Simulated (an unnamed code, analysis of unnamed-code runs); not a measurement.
# CsCaBr3 (Pm-3m), nudged elastic band: V_Br hop (4.0 Å) (q = +1), part 4 of 4

How high is the barrier when Br changes place in CsCaBr3 (Pm-3m)? The case: V_Br hop (4.0 Å), charge +1, in a cell of 40 host atoms with 1 Br taken out.

unnamed code; plane-wave PAW DFT, PBEsol; nudged elastic band between two relaxed defect structures at fixed charge in a uniform background.

So far, barrier forward (eV): step 4 (nudged elastic band, charge +1) 0.344.

**5. Single point at the top of the path, PBEsol**

A single point at the top of the band gives the levels near the gap and the populations there.

This step: plane-wave PAW DFT, PBEsol; single point of a defect supercell on a structure of the PBEsol path.

Contents of qp1_c40k1s.top.probe/input.yaml:

```yaml
crystal:
  lattice:
    - [11.27549481, 0.0, 0.0]
    - [0.0, 11.27549481, 0.0]
    - [0.0, 0.0, 11.27549481]
  atoms:
    - { symbol: Cs, position: [-0.01291475, -0.01597872, -0.01699551] }
    - { symbol: Ca, position: [0.26140402, 0.23755886, 0.25386741] }
    - { symbol: Br, position: [0.2006174, 0.00052679, 0.22333713] }
    - { symbol: Br, position: [0.09662712, 0.41343924, 0.24639997] }
    - { symbol: Br, position: [0.30808814, 0.25769524, 0.00596076] }
[... 4 atom lines left out ...]
    - { symbol: Br, position: [0.22726909, 0.2114066, 0.5036206] }
    - { symbol: Cs, position: [-0.01672749, 0.51358208, -0.01900367] }
    - { symbol: Ca, position: [0.23923766, 0.75785806, 0.24602344] }
    - { symbol: Br, position: [-0.00696313, 0.73487496, 0.25255662] }
[... 1 atom line left out ...]
    - { symbol: Cs, position: [-0.00111042, 0.51293586, 0.52035784] }
[... 5 atom lines left out ...]
    - { symbol: Ca, position: [0.74482316, 0.2578541, 0.25462425] }
[... 1 atom line left out ...]
    - { symbol: Br, position: [0.50384656, 0.24438696, 0.30570635] }
[... 5 atom lines left out ...]
    - { symbol: Br, position: [0.80996271, 0.25259623, 0.49615083] }
[... 9 atom lines left out ...]
    - { symbol: Br, position: [0.74335358, 0.75575271, 0.49847025] }
total_charge: 1
basis:
  ecutwfc: 420
  xc_grid: 2
hamiltonian:
  xc: pbesol
kpoints:
  mp_grid: { grid: [1, 1, 1], shift: [0.25, 0.25, 0.25] }
scf:
  occupations: { method: fixed }
  max_iter: 120
output:
  forces: true
  eigenvalues: true
  eigenstates: { localisation: true }
  populations: true
  write_density: true
  write_potential: true
  volumetric_format: npy
  elf: true
checkpoint:
  write: "../qp1_c40k1s.top.probe.run"
  compress: false
  write_wavefunctions: false
  write_every: 100000
```

Launch:

```
> dft run input.yaml --threads 8 --pin off --max-ram 14131MiB --backend cpu --events-out ev --progress --plain --runs-dir out
```

Numbers of over 12 decimals in the logs are rounded to 6 here.

Log:

```text
[...]
Crystal: 39 atoms, lattice volume = 1433.530 Å³
Basis set: ecut = 420 eV, 28113 PW (Γ), exchange–correlation on 160×160×160 points (8 copies of the dense FFT grid, shifted against one another)
Bands: 195, of which v1, the nominal top of the filled ones, is band 156 counted from 1 (155 counted from 0)
Symmetry: 1 space group operations
[...]
k-points: 1
[...]
SCF iter   1: F=—  HF=-122056.485941 eV  |F-HF|=—  |Δ(HF+E_count)|=         —  Δρ=1.98e-3  dr2=1.06e-1  ethr=1.77e-3  ⟨swp⟩=19.0  Hψ=1490  notcnv=0  defer=36
[...]
SCF iter   8: F=-122056.452748 eV  HF=-122056.452748 eV  |F-HF|=1.02e-8  |Δ(HF+E_count)|=   2.06e-7  Δρ=4.95e-7  dr2=7.62e-9  ethr=3.21e-11  ⟨swp⟩=31.0  Hψ=2233  notcnv=0
SCF 1 converged in 8 iterations: F = -122056.452748 eV  dr2 = 7.62e-9
[...]
SCF converged after 8 iterations
Free energy (F): -122056.452748 eV
[...]
atom   4  Br    -0.00074441     0.00424605     0.00703664
  atom   5  Br     0.00044580    -0.00198458    -0.00217146
  [... 4 atoms left out ...]
  atom  10  Br     0.00091575     0.00138500    -0.00100452
  atom  11  Cs     0.00044110    -0.00104212     0.00012706
  atom  12  Ca    -0.00193218    -0.00217659    -0.00047354
  atom  13  Br    -0.00128085    -0.00190679     0.00314552
  [... 1 atom left out ...]
  atom  15  Cs     0.00227493    -0.00369584    -0.00478007
  [... 5 atoms left out ...]
  atom  21  Ca     0.00078173    -0.00029097    -0.00025215
  [... 18 atoms left out ...]
  max |Σ_I F_I| component: 4.24e-5 eV/Å
--- Band table (eV) ---
[...]
--- Löwdin populations: 39 sites ---
  site symbol       q [e]
     0     Cs      8.2770
     1     Ca      8.3988
     2     Br      7.6384
     3     Br      7.6682
     4     Br      7.6564
  [... 4 atoms left out ...]
     9     Br      7.6552
    10     Cs      8.2840
    11     Ca      8.3941
    12     Br      7.6467
  [... 1 atom left out ...]
    14     Cs      8.2859
  [... 5 atoms left out ...]
    20     Ca      8.3930
  [... 18 atoms left out ...]
  spilling = 0.008140 (of n_electrons = 312.000000)
[key lines of the parts left out:]
Fermi energy:    2.208716 eV
```

Wall time 24 s (8 threads of Arm Neoverse N1, shared host); peak memory 1.9 GiB.

Read from the output:

```
free energy : -122056.4527 eV
```

States next to the filling edge at the first k-point, on the run's own zero (eigenstates.tsv). The participation number counts the atoms that a state is spread over, of 39; bands count from 0.

```tsv
spin	band	energy (eV)	occupation	participation	largest share on	share
both	150	2.033	2.00	20.3	Br10	0.08
both	151	2.052	2.00	15.3	Br28	0.10
both	152	2.072	2.00	18.3	Br10	0.11
both	153	2.091	2.00	19.3	Br24	0.08
both	154	2.140	2.00	6.0	Br13	0.30
both	155	2.209	2.00	4.7	Br4	0.38
both	156	6.873	0.00	17.1	Ca12	0.13
both	157	7.106	0.00	15.5	Ca36	0.13
both	158	7.150	0.00	14.9	Ca36	0.15
both	159	7.188	0.00	13.9	Ca36	0.17
both	160	7.246	0.00	12.0	Ca12	0.18
```

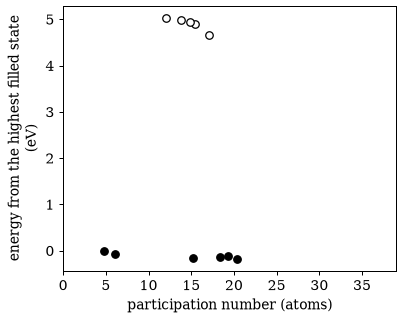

States next to the filling edge at the first k-point: energy against spread. Filled marks are occupied, open marks empty.

Under PBEsol at one point at (¼, ¼, ¼), the highest filled state is spread over 5 of 39 atoms, and the lowest empty one, 4.66 eV above it, is spread over 17 of 39 atoms.

Valence electrons by atom (Löwdin), nearest atoms first, with the excess over far atoms of the same element, which can also hold differences between inequivalent host sites (the log counts sites from 0):

```tsv
atom	distance from the centre (Å)	electrons	excess
Br4	0.54	7.668	0.021
Ca2	2.18	8.399	-0.023
Br10	3.59	7.655	0.008
Br5	3.69	7.656	0.009
Cs15	3.71	8.286	0.006
Cs11	3.77	8.284	0.004
Br3	4.32	7.638	-0.009
Br13	4.32	7.647	-0.001
```

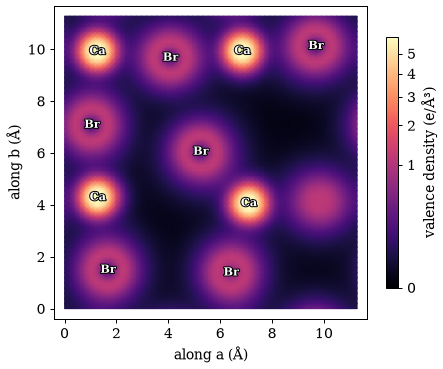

Valence density in the ab plane at fractional z = 0.250, through the centre, with atoms of Ca and Br within 0.45 Å of it. It is the smooth field of the valence electrons, not physical close to the nuclei. The colour scale is stretched toward low values.

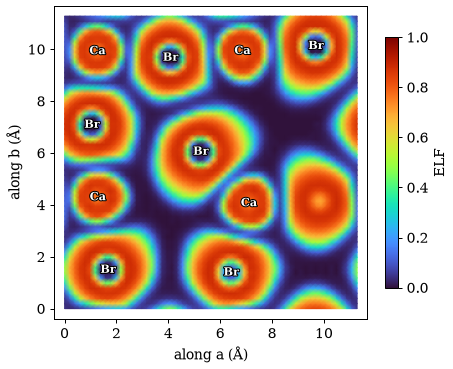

ELF in the ab plane at fractional z = 0.250, through the centre, with atoms of Ca and Br within 0.45 Å of it. It is the smooth field of the valence electrons, not physical close to the nuclei.

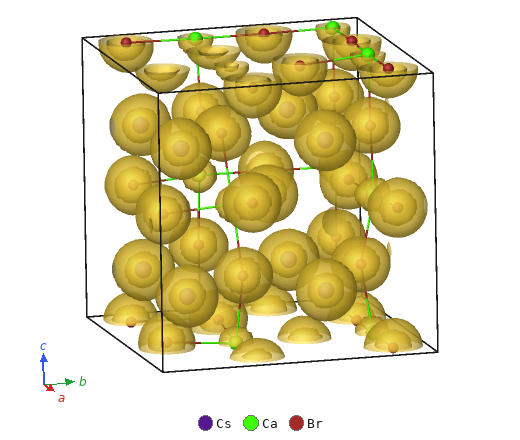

Surface of ELF = 0.82.

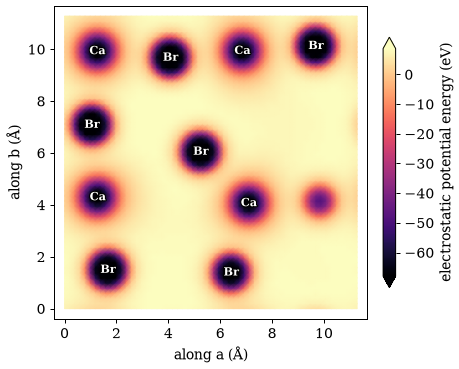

Electrostatic potential energy in the ab plane at fractional z = 0.250, through the centre, with atoms of Ca and Br within 0.45 Å of it. With pseudopotentials it is smooth inside the atoms' cores, unlike the true potential.

The distance between the highest filled and the lowest empty level goes from 4.56 eV at the start to 4.66 eV at the top.

**6. Outcome**

| Item | Value |
| --- | --- |
| barrier forward | 0.34 eV |
| barrier backward | 0.34 eV |
| end less start | 0.00 eV |
| hop length | 3.85 Å |
| band iterations, as the log counts them | 21 |

What this shows: The top of the band lies 0.34 eV above the start and 0.34 eV above the end. In the end relaxations the farther half of the atoms moved by 0.18 Å r.m.s. or more, so the host itself may distort at this sampling, and part of the barrier may belong to that. At the top Br4 stands 2.72 Å from its nearest Ca, 0.12 Å closer than at the start. The order of the top as a saddle was not checked for all atoms, so a bent path could be lower. No image-charge correction is applied; it largely cancels along a path if the charge stays localised alike. Limits: one k-point off the zone centre stands for the whole zone; spin–orbit coupling, which can matter with heavy atoms, is left out.

[Logs are printed without paths, hosts, clocks, repeated set-up lines and the standing remarks that a program may print on its own settings, such as how far it seeks lower states.]

[Hosts, paths, dates, database ids (printed as entryN), source tags and the programs' standing remarks are cut or masked in the printed files.]
